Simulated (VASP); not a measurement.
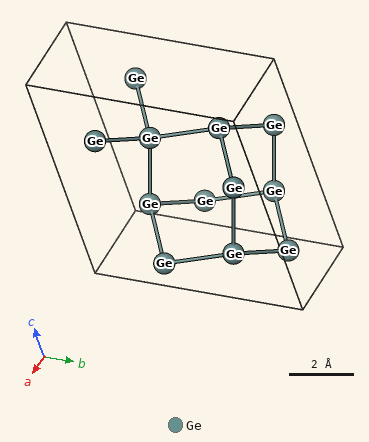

Figure 1. The structure (ball-and-stick view of the reduced cell, seen at an oblique angle). An atom can appear more than once, as a periodic image.

## Run report: Ge, single-point calculation (part 1 of 2)

The run: single-point calculation of Ge (8 atoms in the cell). Method and program: Kohn-Sham DFT of a periodic cell, PBEsol, VASP PAW PBE potentials, recommended, no spin polarisation (VASP 6.6.1).

The structure derives from an entry of the Crystallography Open Database. It belongs to a series of runs on one base structure; here: grid = ENCUT=350 dk=0.35 cell=2x2x1 ISMEAR=0 SIGMA=0.05 LREAL=Auto EDIFF=1e-06.

**OSZICAR**
```
N       E                     dE             d eps       ncg     rms          rms(c)
DAV:   1     0.119836677531E+04    0.11984E+04   -0.43134E+04  7896   0.398E+03
DAV:   2     0.193325637862E+03   -0.10050E+04   -0.97993E+03  6656   0.975E+02
DAV:   3    -0.221140582174E+02   -0.21544E+03   -0.20845E+03  7112   0.244E+02
DAV:   4    -0.395210737148E+02   -0.17407E+02   -0.17097E+02  7528   0.782E+01
DAV:   5    -0.400556383662E+02   -0.53456E+00   -0.53297E+00  7424   0.151E+01    0.658E+00
RMM:   6    -0.396568068475E+02    0.39883E+00   -0.26899E-01  7911   0.340E+00    0.382E+00
RMM:   7    -0.394624195813E+02    0.19439E+00   -0.35927E-01  8023   0.337E+00    0.286E-01
RMM:   8    -0.394701074435E+02   -0.76879E-02   -0.59969E-02  8146   0.145E+00    0.196E-01
RMM:   9    -0.394722867547E+02   -0.21793E-02   -0.17339E-02  9923   0.624E-01    0.212E-01
RMM:  10    -0.394725653188E+02   -0.27856E-03   -0.14268E-03  8724   0.200E-01    0.995E-02
RMM:  11    -0.394725782931E+02   -0.12974E-04   -0.67302E-04  8183   0.191E-01    0.253E-02
RMM:  12    -0.394725903742E+02   -0.12081E-04   -0.14911E-04 10216   0.566E-02    0.203E-02
RMM:  13    -0.394725859221E+02    0.44521E-05   -0.29669E-05  7843   0.283E-02    0.275E-03
RMM:  14    -0.394725866396E+02   -0.71751E-06   -0.72717E-06  6328   0.120E-02
   1 F= -.39472587E+02 E0= -.39472374E+02  d E =-.425692E-03
```

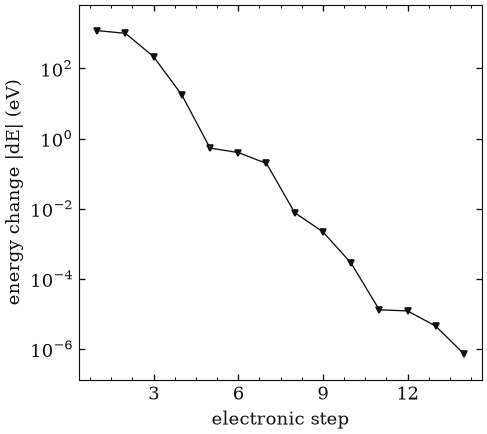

Figure 2. Convergence of the self-consistent field: energy change |dE| against the electronic step. It takes 14 electronic steps.

**Parts of OUTCAR**
```
SYSTEM = Ge
   PREC = Accurate
   ENCUT = 350
   EDIFF = 1E-6
   ISMEAR = 0
   LREAL = Auto
   LASPH = .True.
   NELM = 120
   ISIF = 2
   GGA = PS

 Found     52 irreducible k-points:

 Following reciprocal coordinates:
            Coordinates               Weight
  0.000000  0.000000  0.000000      1.000000
  0.166667  0.000000  0.000000      4.000000
  0.333333  0.000000  0.000000      4.000000
  0.500000  0.000000  0.000000      2.000000
  0.166667  0.166667  0.000000      2.000000
  0.333333  0.166667  0.000000      4.000000
   k-points           NKPTS =     52   k-points in BZ     NKDIM =     52   number of bands    NBANDS=     64
   number of dos      NEDOS =    301   number of ions     NIONS =      8
   total plane-waves  NPLWV =  60000
   dimension x,y,z NGX =    50 NGY =   50 NGZ =   24
   dimension x,y,z NGXF=   100 NGYF=  100 NGZF=   48
   ions per type =               8
   NGX,Y,Z   is equivalent  to a cutoff of  10.39, 10.39,  9.97 a.u.
   NGXF,Y,Z  is equivalent  to a cutoff of  20.78, 20.78, 19.95 a.u.
 SYSTEM =  Ge
   PREC   = accura    normal or accurate (medium, high low for compatibility)
   ISTART =      0    job   : 0-new  1-cont  2-samecut
   ICHARG =      2    charge: 1-file 2-atom 10-const
   ISPIN  =      1    spin polarized calculation?
   LNONCOLLINEAR =      F non collinear calculations
   LSORBIT =      F    spin-orbit coupling
   LASPH  =      T    aspherical Exc in radial PAW
   ENCUT  =  350.0 eV  25.72 Ry    5.07 a.u.  12.21 12.21  6.10*2*pi/ulx,y,z
   NELM   =    120;   NELMIN=  2; NELMDL= -5     # of ELM steps
   EDIFF  = 0.1E-05   stopping-criterion for ELM
   LREAL  =      T    real-space projection
   EDIFFG = 0.1E-04   stopping-criterion for IOM
   NSW    =      0    number of steps for IOM
   IBRION =     -1    ionic relax: 0-MD 1-quasi-New 2-CG
   NFREE  =      0    steps in history (QN), initial steepest desc. (CG)
   ISIF   =      2    stress and relaxation
   ISYM   =      2    0-nonsym 1-usesym 2-fastsym
   POTIM  = 0.5000    time-step for ionic-motion
   TEBEG  =    0.0;   TEEND  =   0.0 temperature during run
   PSTRESS=    0.0 pullay stress
   NELECT =     112.0000    total number of electrons
   NUPDOWN=      -1.0000    fix difference up-down
   EMIN   =  10.00;   EMAX   =-10.00  energy-range for DOS
   EFERMI =   0.00;   METHOD = LEGACY
   ISMEAR =     0;   SIGMA  =   0.05  broadening in eV -4-tet -1-fermi 0-gaus
   EFERMI_NEDOS =   21; number of points for ismear=-14 and -15
   IALGO  =     68    algorithm
   IMIX   =      4    mixing-type and parameters
     AMIX     =   0.40;   BMIX     =  1.00
     AMIX_MAG =   1.60;   BMIX_MAG =  1.00
  volume/ion in A,a.u.               =      22.64       152.78
  Fermi-wavevector in a.u.,A,eV,Ry     =   1.394756  2.635708 26.468033  1.945346
  Thomas-Fermi vector in A             =   2.518275
   LORBIT       =      0    0 simple, 1 ext, 2 COOP (PROOUT), +10 PAW based schemes
   GGA     = PS    functional components
   LHFCALC =     F    Hartree Fock is set to
   AEXX    =    0.0000 exact exchange contribution
   IVDW    =     0    specifies the selected vdW correction
   LEPSILON=     F    determine dielectric tensor
   LRPA    =     F    only Hartree local field effects (RPA)
 non-spin polarized calculation
 RMM-DIIS sequential band-by-band and
 Gauss-broadening in eV      SIGMA  =   0.05
  energy-cutoff  :      350.00
  volume of cell :      181.11
 maximum number of plane-waves:      2712
 NGX is ok and might be reduce to    50
   NGX = 25   NGY = 25   NGZ = 13

 number of electron     111.9999947 magnetization

 Free energy of the ion-electron system (eV)
  ---------------------------------------------------
  ext. energy  EPLUGINS =         0.00000000
  ---------------------------------------------------
  free energy    TOTEN  =       -39.47258664 eV

  energy without entropy =      -39.47216095  energy(sigma->0) =      -39.47237379

 E-fermi :   4.8836     XC(G=0): -10.1279     alpha+bet :-10.4155

 val. band max:        4.8626196386   @ k =   0.0000   0.0000   0.0000
 cond. band min:       4.9837514563   @ k =   0.0000   0.0000   0.0000
 fundamental gap:      0.1211318177
 Fermi energy:         4.8835538701

 k-point     1 :       0.0000    0.0000    0.0000
  band No.  band energies     occupation
      1     -19.9186      2.00000
      2     -19.9164      2.00000
      3     -19.9080      2.00000
      4     -19.9080      2.00000
      5     -19.9069      2.00000
      6     -19.9069      2.00000
      7     -19.8847      2.00000
      8     -19.8824      2.00000
      9     -19.8824      2.00000
     10     -19.8661      2.00000
     11     -19.8661      2.00000
     12     -19.8474      2.00000
     13     -19.8457      2.00000
     14     -19.8323      2.00000
     15     -19.8300      2.00000
     16     -19.8048      2.00000
     17     -19.8048      2.00000
     18     -19.8036      2.00000
     19     -19.8036      2.00000
     20     -19.7299      2.00000
     21     -19.7299      2.00000
     22     -19.6746      2.00000
     23     -19.6723      2.00000
     24     -19.6695      2.00000
     25     -19.6695      2.00000
     26     -19.6681      2.00000
     27     -19.6681      2.00000
     28     -19.6560      2.00000
     29     -19.6560      2.00000
     30     -19.6360      2.00000
     31     -19.6337      2.00000
     32     -19.6336      2.00000
     33     -19.6216      2.00000
     34     -19.6198      2.00000
     35     -19.5940      2.00000
     36     -19.5940      2.00000
     37     -19.5928      2.00000
     38     -19.5928      2.00000
     39     -19.5809      2.00000
     40     -19.5787      2.00000
     41      -7.9356      2.00000
     42      -5.8371      2.00000
     43      -5.8371      2.00000
     44      -4.0405      2.00000
     45      -4.0402      2.00000
     46      -2.7657      2.00000
     47      -2.7657      2.00000
     48       1.7728      2.00000
     49       1.7744      2.00000
     50       3.4518      2.00000
     51       3.4518      2.00000
     52       3.4538      2.00000
     53       3.4538      2.00000
     54       4.8555      1.57319
     55       4.8606      1.48418
     56       4.8608      1.47927
     57       4.8626      1.44622
     58       4.9838      0.00460
     59       4.9838      0.00460
     60       5.5276      0.00000
     61       5.5277      0.00000
     62       7.3928      0.00000
     63       7.3930      0.00000
     64       7.3947      0.00000

 k-point     2 :       0.1667    0.0000    0.0000
  band No.  band energies     occupation
      1     -19.9221      2.00000
      2     -19.9160      2.00000
      3     -19.9151      2.00000
      4     -19.9079      2.00000
      5     -19.9075      2.00000
      6     -19.9064      2.00000
      7     -19.8878      2.00000
      8     -19.8867      2.00000
      9     -19.8825      2.00000
     10     -19.8673      2.00000
     11     -19.8582      2.00000
     12     -19.8414      2.00000
     13     -19.8409      2.00000
     14     -19.8398      2.00000
     15     -19.8101      2.00000
     16     -19.8060      2.00000
     17     -19.8048      2.00000
     18     -19.8001      2.00000
     19     -19.7999      2.00000
     20     -19.7451      2.00000
     21     -19.7155      2.00000
     22     -19.6945      2.00000
     23     -19.6788      2.00000
     24     -19.6708      2.00000
     25     -19.6688      2.00000
     26     -19.6674      2.00000
     27     -19.6621      2.00000
     28     -19.6595      2.00000
     29     -19.6546      2.00000
     30     -19.6415      2.00000
     31     -19.6405      2.00000
     32     -19.6365      2.00000
     33     -19.6154      2.00000
     34     -19.6140      2.00000
     35     -19.5946      2.00000
     36     -19.5934      2.00000
     37     -19.5915      2.00000
     38     -19.5873      2.00000
     39     -19.5794      2.00000
     40     -19.5781      2.00000
     41      -7.8505      2.00000
     42      -6.1145      2.00000
     43      -5.7950      2.00000
     44      -4.6108      2.00000
     45      -3.4126      2.00000
     46      -2.7004      2.00000
     47      -2.3147      2.00000
     48       1.4983      2.00000
     49       1.8544      2.00000
     50       2.7057      2.00000
     51       3.2826      2.00000
     52       3.3102      2.00000
     53       3.5120      2.00000
     54       3.5139      2.00000
     55       4.6926      2.00000
     56       4.6944      2.00000
     57       5.0419      0.00001
     58       5.5706      0.00000
     59       5.7553      0.00000
     60       5.7998      0.00000
     61       6.1372      0.00000
     62       7.6172      0.00000
     63       7.6189      0.00000
     64       7.7797      0.00000

 k-point     3 :       0.3333    0.0000    0.0000
  band No.  band energies     occupation
      1     -19.9281      2.00000
      2     -19.9252      2.00000
      3     -19.9149      2.00000
      4     -19.9104      2.00000
      5     -19.9056      2.00000
      6     -19.9045      2.00000
      7     -19.8954      2.00000
      8     -19.8944      2.00000
      9     -19.8795      2.00000
     10     -19.8707      2.00000
     11     -19.8484      2.00000
     12     -19.8438      2.00000
     13     -19.8296      2.00000
     14     -19.8282      2.00000
     15     -19.8103      2.00000
     16     -19.8090      2.00000
     17     -19.7900      2.00000
     18     -19.7833      2.00000
     19     -19.7798      2.00000
     20     -19.7607      2.00000
     21     -19.7227      2.00000
     22     -19.7071      2.00000
     23     -19.7018      2.00000
     24     -19.6784      2.00000
     25     -19.6662      2.00000
     26     -19.6649      2.00000
     27     -19.6596      2.00000
     28     -19.6583      2.00000
     29     -19.6518      2.00000
     30     -19.6507      2.00000
     31     -19.6507      2.00000
     32     -19.6403      2.00000
     33     -19.6072      2.00000
     34     -19.6059      2.00000
     35     -19.5967      2.00000
     36     -19.5955      2.00000
     37     -19.5884      2.00000
     38     -19.5815      2.00000
     39     -19.5772      2.00000
     40     -19.5733      2.00000
     41      -7.5984      2.00000
     42      -6.6627      2.00000
     43      -5.6629      2.00000
     44      -5.0779      2.00000
     45      -2.8440      2.00000
     46      -2.5618      2.00000
     47      -1.2496      2.00000
     48       1.0923      2.00000
     49       1.6764      2.00000
     50       1.7162      2.00000
     51       2.0874      2.00000
     52       2.8858      2.00000
     53       3.6899      2.00000
     54       3.6918      2.00000
     55       4.3359      2.00000
     56       4.3378      2.00000
     57       5.2131      0.00000
     58       5.7764      0.00000
     59       5.8291      0.00000
     60       6.4236      0.00000
     61       7.4640      0.00000
     62       8.0906      0.00000
     63       8.0921      0.00000
     64       8.6095      0.00000
```

The command was `mpirun -np 1 vasp_std > vasp.out`.
